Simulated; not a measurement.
# Bands by layer and vacuum level of the (110) face of CSO (12-atom slab), part 3 of 4

Wanted: the bands by layer, the work function or ionisation potential, and valence spectra of the (110) face of CSO (12-atom slab).

DFT, LDA, plane-wave PAW, default files, scalar-relativistic.

So far, gap on the k-mesh (eV): step 2 (the crystal that the slab is cut from) 4.78.

## (4) Bands by layer (continued)

Peaks of A(k,E) at the labelled points: for each region the eleven nearest the zero at most, each over 6 % of that point's highest, and the highest may be left out; weight and spread sum the levels within three half widths or 0.3 eV, so near peaks share levels. Peaks of the spectral function, the first 40 of 78 rows:

```
point  weight on  E (eV)  A (1/eV)  weight near the peak  rms spread of levels (eV)
(½,0)      total   -4.67     10.85                    12                      0.229
(½,0)      total   -0.49     8.329                     8                      0.203
(½,0)      total    5.63      7.27                     6                      0.159
(½,0)        top   -4.69     2.938                 3.001                      0.218
(½,0)        top   -0.35     2.263                     2                      0.176
(½,0)        top    5.63     2.002                  1.56                      0.145
(½,0)     middle   -4.39     1.416                 1.504                       0.22
(½,0)     middle   -0.55      1.38                 1.284                      0.237
(½,0)     middle   -0.09     0.827                 1.284                      0.237
(½,0)     middle    4.91     0.713                 0.653                      0.215
(½,0)     middle    5.63     0.873                 0.701                      0.163
    Γ      total   -4.23     10.86                    11                      0.221
    Γ      total   -0.27      12.1                     8                       0.05
    Γ      total    4.83     9.582                     8                      0.161
    Γ      total    6.11     2.518                     2                      0.261
    Γ      total    6.85     3.351                     3                      0.229
    Γ        top   -4.45     2.507                 2.999                      0.262
    Γ        top   -0.27     3.007                 1.999                      0.052
    Γ        top    4.87     2.263                  1.98                      0.161
    Γ        top    6.11     0.837                 0.654                      0.258
    Γ        top    6.75     0.698                  0.59                      0.252
    Γ     middle   -4.17     1.368                 1.251                      0.212
    Γ     middle   -0.27     1.922                 1.266                      0.048
    Γ     middle    4.79     1.542                 1.223                      0.163
    Γ     middle    5.57     0.545                 0.513                      0.291
    Γ     middle    6.83     0.646                  0.48                      0.125
(0,½)      total   -4.87      7.43                     8                      0.259
(0,½)      total   -4.27     10.49                    10                       0.25
(0,½)      total   -0.23     12.24                     8                      0.043
(0,½)      total    4.89     7.472                     8                      0.211
(0,½)      total    5.19     7.095                     8                      0.211
(0,½)      total    6.95      6.33                     4                      0.035
(0,½)        top   -4.89     2.123                 2.073                      0.254
(0,½)        top   -4.25     2.362                 2.306                      0.257
(0,½)        top   -0.21     3.102                     2                      0.036
(0,½)        top    5.27     2.131                 2.002                      0.202
(0,½)        top    6.97     1.588                 0.995                      0.032
(0,½)     middle   -4.87     0.728                 0.977                      0.259
(0,½)     middle   -4.29      1.48                 1.278                      0.213
(0,½)     middle   -0.25     1.969                 1.262                      0.032
```

The DOS has structure finer than the step of the table below, so its rows give means over 2 eV, whole bins alone (the curve runs from -23.0 to 7.78 eV). Peaks (eV: height): total -13.3: 31.6, -4.8: 27.7, -4.3: 37.0, -0.2: 31.6; O 2p -6.3: 8.93, -4.8: 11.9, -4.3: 15.6, -0.2: 7.26; S 3p -4.2: 6.35, -0.2: 22.2, 4.9: 5.20; C 2p -13.3: 8.10, -4.8: 9.63, -4.3: 10.2, 4.9: 10.7; S 3s -13.3: 14.9, -6.3: 2.21, -4.2: 3.95.

Table of DOS by E, zero at the valence-band maximum; means over each step; values in states/eV/cell:

```
E (eV)    total    O 2p    S 3p     C 2p     S 3s     O 2s     C 2s
   -22     2.30   0.198  0.0161    0.356   0.0143     1.29    0.396
   -20     1.70   0.142  0.0120    0.259   0.0107    0.961    0.292
   -18        0       0       0        0        0        0        0
   -16        0       0       0        0        0        0        0
   -14     3.99  0.0172   0.237     1.02     1.88   0.0395    0.745
   -12  0.00533  2.3e-5  3.2e-4  0.00136  0.00250   4.8e-5  0.00100
   -10        0       0       0        0        0        0        0
    -8        0       0       0        0        0        0        0
    -6     4.30    2.18   0.336    0.140    0.473    0.834    0.283
    -4     11.7    4.76    2.02     3.35     1.05    0.137    0.189
    -2        0       0       0        0        0        0        0
     0     8.00    1.84    5.63    0.444  0.00848  0.00673  0.00180
     2        0       0       0        0        0        0        0
     4     3.29   0.694   0.741     1.52   3.9e-4  0.00371   0.0140
     6     6.20    1.07    1.25     2.26   0.0441   0.0408    0.358
```

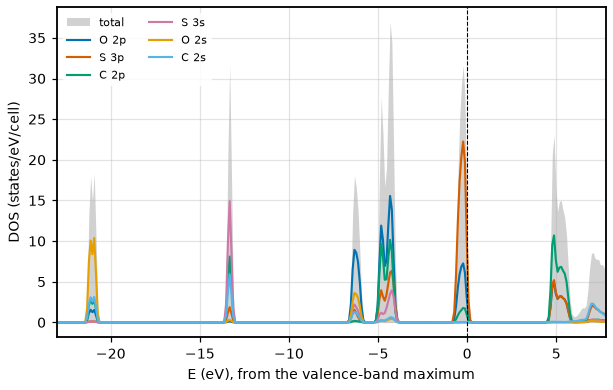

DOS against E.

Sums over each group's atoms; a table of it gives point samples, which can step over narrow peaks. DOS of the group against E, zero at the valence-band maximum; 7 of 24 lines; values in states/eV:

```
E (eV)  layer 2: O 2p  layer 3: O 2p  layer 1: O 2p  other layers: O 2p  layer 1: S 3p  other layers: S 3p  layer 2: S 3p
   -10              0              0              0                   0              0                   0              0
    -5          0.758          0.758           1.28                1.28          0.397               0.397          0.428
     0          0.621          0.621          0.652               0.652           2.14                2.14           2.06
     5          0.880          0.880          0.814               0.814          0.835               0.835          0.938
```

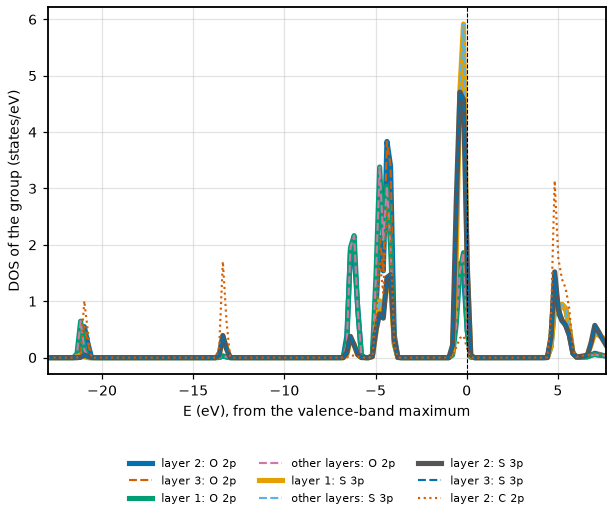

DOS of the group, plotted against E.

Simulated valence spectra by photon energy, shown to 13 eV, since a deeper line would dwarf them at some energies; the 100 % can be that line's tail at the edge; this run's widths, added to any smearing of the DOS itself: Gaussian 0.15 eV, Lorentzian 0.1 eV. The intensity by binding energy, zero at the valence-band maximum; values in % of the maximum within 13 eV:

```
binding energy (eV)  40.8 eV  100 eV  1486.7 eV  5414.7 eV
                  0     24.7    42.6       39.9       15.6
                  2    0.436   0.572      0.557      0.380
                  4     24.9    29.0       39.9       42.1
                  6     31.3    38.8       50.0       46.6
                  8    0.313   0.366      0.461      0.446
                 10    0.115   0.139      0.241      0.266
                 12    0.188   0.259      0.837       1.06
```

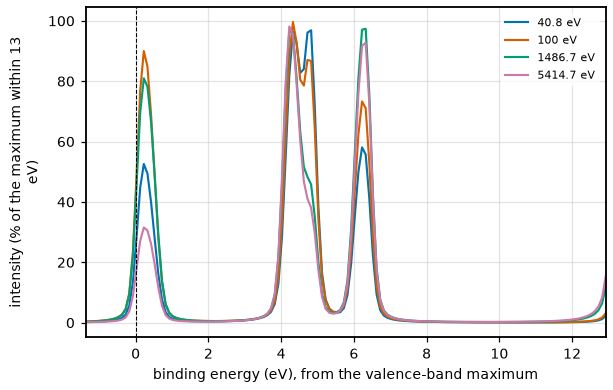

Intensity, plotted against binding energy.

Maxima picked by a test of local sharpness, so broad peaks and shoulders can be missing; peaks within 0.45 eV of a curve's cut are left out. Valence peaks, by row:

```
photon energy (eV)  binding energy (eV)  height (% of the maximum within 13 eV)  main shell  its share (%)
              40.8                21.15                                   49.63        O 2s          39.96
              40.8                13.35                                   36.99        C 2p          47.39
              40.8                6.249                                   58.99        O 2p          81.87
              40.8                4.799                                     100        O 2p          67.48
              40.8                4.349                                   97.59        O 2p          69.46
              40.8               0.2493                                   53.03        O 2p          74.47
               100                21.15                                   91.36        O 2s          68.85
               100                13.35                                   53.11        S 3s          46.76
               100                6.249                                   74.64        O 2p          60.14
               100                4.799                                    89.6        O 2p          69.25
               100                4.349                                     100        O 2p          64.19
               100               0.2493                                   90.77        S 3p          56.54
              1487                 21.1                                     163        O 2s          88.74
              1487                13.35                                   205.3        S 3s          84.86
              1487                6.299                                     100        O 2s          51.42
              1487                4.249                                   98.97        S 3s          58.18
              1487               0.2493                                   81.83        S 3p             92
              5415                21.05                                   130.8        O 2s          90.18
              5415                13.35                                     268        S 3s           92.4
              5415                6.299                                   95.07        S 3s          46.96
              5415                4.249                                     100        S 3s          81.76
              5415               0.2493                                    31.9        S 3p          92.57
```

The planar mean, electrostatic potential oscillates, so the rows of the table below give means over windows of 2.5 Å about each position, cut where the curve ends. Its maxima inside the range that stand out by 2 % of the span (Å: eV): 9.0: 6.50, 11.9: 7.15, 14.9: 6.50. Its minima: 7.8: -4.36, 10.3: -4.51, 13.6: -4.51, 16.1: -4.36.

From the valence-band maximum. The planar mean, electrostatic potential by z; means over each step:

```
z (Å)  planar mean, electrostatic potential (eV)
  0.0                                       7.37
  2.5                                       7.37
  5.0                                       7.33
  7.5                                       1.93
 10.0                                       1.88
 12.5                                       3.69
 15.0                                       2.30
 17.5                                       4.83
 20.0                                       7.37
 22.5                                       7.37
```

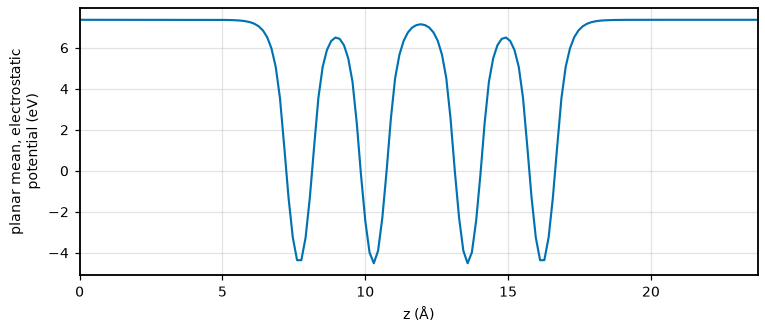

Planar mean, electrostatic potential against z.

The intensity has structure finer than the step of the table below, so its rows give means over 2 eV, whole bins alone (the curve runs from -23.0 to 1.38 eV). Peaks (eV: height): C K -21.0: 21.2, -13.3: 36.9, -4.5: 100.0, -0.2: 14.8; C K, E along x -4.5: 137, -0.3: 21.0; C K, E along y -21.0: 60.7, -13.3: 105, -4.4: 28.0; C K, E along z -4.5: 136, -0.2: 21.9; O K -6.2: 49.8, -4.5: 99.6, -0.3: 42.6.

Shapes are the site's partial DOS without matrix elements, which overweights lines from ligand s bands. The intensity by emission energy less the core level's binding energy, zero at the valence-band maximum; means over each step; 7 of 13 lines; values in % of the unpolarised maximum:

```
emission energy less the core level's binding energy (eV)     C K  C K, E along x  C K, E along y  C K, E along z     O K  O K, E along x  O K, E along y
                                                      -22    5.75           0.703            16.5          0.0192    2.33           0.291            6.67
                                                      -20    4.97           0.765            14.1          0.0212    2.02           0.317            5.73
                                                      -18  0.0736          0.0225           0.184          0.0143  0.0600          0.0328           0.119
                                                      -16   0.116          0.0328           0.294          0.0200  0.0544          0.0410          0.0831
                                                      -14    14.2            1.99            40.6           0.110   0.240          0.0922           0.553
                                                      -12    3.61           0.543            10.2          0.0662   0.158           0.102           0.280
                                                      -10   0.118          0.0916           0.174          0.0877   0.231           0.173           0.357
                                                       -8   0.216           0.255           0.129           0.264    1.74           0.610            4.17
                                                       -6    10.5            13.7            3.00            14.9    34.7            16.5            73.3
                                                       -4    49.9            66.6            14.9            68.2    52.1            64.7            25.6
                                                       -2   0.769            1.04           0.172            1.10    2.44            3.20           0.709
                                                        0    7.38            10.4           0.746            11.0    21.8            31.2            1.75
```

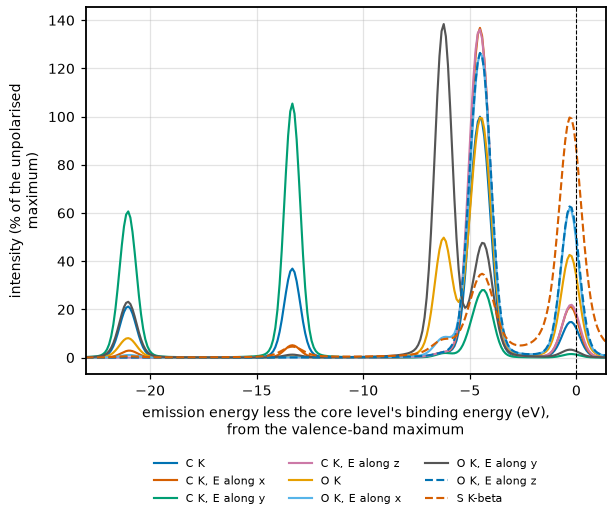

Intensity against emission energy less the core level's binding energy.

Sums over each group's atoms; left-over states aren't shared out by site. Site centres, by row:

```
       group  element  shell  occupied states  centre of occupied part (eV)  centre up to the window's top (eV)
     layer 1        C     2s           0.9499                        -14.23                              -6.993
     layer 1        C     2p            2.784                        -7.715                              -2.351
     layer 1        O     2s             1.63                        -16.49                              -15.87
     layer 1        O     2p             4.57                        -4.741                              -3.065
     layer 1        S     3s            1.719                        -9.632                              -8.866
     layer 1        S     3p            4.133                        -1.965                            -0.09564
     layer 2        O     2s             1.64                        -16.37                              -15.73
     layer 2        O     2p            4.571                        -4.608                               -2.97
     layer 2        S     3s            1.721                        -9.662                              -8.919
     layer 2        S     3p            4.118                         -2.01                             -0.1395
     layer 2        C     2s           0.9576                        -14.09                              -6.692
     layer 2        C     2p            2.786                        -7.576                              -2.319
     layer 3        C     2s           0.9576                        -14.09                              -6.692
     layer 3        C     2p            2.786                        -7.576                              -2.319
     layer 3        S     3s            1.721                        -9.662                              -8.919
     layer 3        S     3p            4.118                         -2.01                             -0.1395
     layer 3        O     2s             1.64                        -16.37                              -15.73
     layer 3        O     2p            4.571                        -4.608                               -2.97
other layers        O     2s             1.63                        -16.49                              -15.87
other layers        O     2p             4.57                        -4.741                              -3.065
other layers        S     3s            1.719                        -9.632                              -8.866
other layers        S     3p            4.133                        -1.965                            -0.09564
other layers        C     2s           0.9499                        -14.23                              -6.993
other layers        C     2p            2.784                        -7.715                              -2.351
```

Shapes are the site's partial DOS without matrix elements, which overweights lines from ligand s bands. Emission peaks, by row:

```
               line  energy (eV)  height (%)
                C K       -21.05       21.26
                C K       -13.35       36.99
                C K       -4.499         100
                C K      -0.2493       14.88
     C K, E along x       -4.549       136.9
     C K, E along x      -0.2993       21.17
     C K, E along y       -21.05       60.85
     C K, E along y       -13.35       105.6
     C K, E along y       -4.399       28.18
     C K, E along z       -4.549       136.5
     C K, E along z      -0.2493       22.01
                O K       -21.05       8.113
                O K       -6.249       49.85
                O K       -4.499         100
                O K      -0.2993        42.8
     O K, E along x       -4.499       126.8
     O K, E along x      -0.2993       62.03
     O K, E along y       -21.05       23.24
     O K, E along y       -6.249       138.7
     O K, E along y       -4.399       47.83
     O K, E along z       -4.499       126.7
     O K, E along z      -0.2993       63.05
           S K-beta       -4.449        34.8
           S K-beta      -0.2993         100
S K-beta, E along x       -4.549       15.57
S K-beta, E along x      -0.2993       144.4
S K-beta, E along y       -13.35       12.74
S K-beta, E along y       -6.199       18.55
S K-beta, E along y       -4.399       77.22
S K-beta, E along y      -0.3493       7.773
S K-beta, E along z       -4.649       12.92
S K-beta, E along z      -0.2993       147.8
             S L2,3       -13.35         100
             S L2,3       -6.249          23
             S L2,3       -4.349       47.31
```

Recipe: projected DOS times atomic cross section and asymmetry factor (unpolarised light, 90° from the beam), occupied states only, Fermi edge at 300 K, a Lorentzian width of 0.1 eV growing by 0 eV per eV of binding energy, and a resolution of 0.15 eV. Each atom is damped by exp[−depth/(λ cos θ)], θ = 75° from the normal, λ from the universal curve. Curves are cut 10 eV under the photon energy, above any shell that the free atom's threshold puts out of reach, or at the lower edge of the window: 23 eV at 40.8 eV, 23 eV at 100 eV, 23 eV at 1486.7 eV and 23 eV at 5414.7 eV. Matrix elements of the solid and inelastic losses aren't modelled, nor non-dipole terms, which matter above 3 keV.

How the area divides among the shells (%):

```
shell  40.8 eV  100 eV  1486.7 eV  5414.7 eV
 C 2s      5.0     6.4        6.4        4.9
 C 2p     20.3     7.5        0.4        0.1
 O 2s      6.2    15.9       32.9       29.9
 O 2p     61.3    44.6        4.6        1.1
 S 3s      3.4     7.5       36.3       55.9
 S 3p      3.7    18.1       19.3        8.2
```

The run (SCF, states at listed k-points, fields at the nuclei and DOS, LDA, CSO, 12 atoms, k-mesh 12×10×1, cutoff 420 eV) took 46 s on 4 threads of Intel Xeon at 2.60GHz (Ice Lake), shared host.

(Part 3 of 4 ends here.)

[Logs are printed without paths, hosts, clocks, repeated set-up lines and the standing remarks that a program may print on its own settings, such as how far it seeks lower states.]

[Hosts, paths, dates, database ids (printed as entryN), source tags and the programs' standing remarks are cut or masked in the printed files.]

[Maps of the electrostatic potential energy from the program leave out the sawtooth potential of an applied field or a dipole correction, so their vacuum need not be flat; work functions include it.]
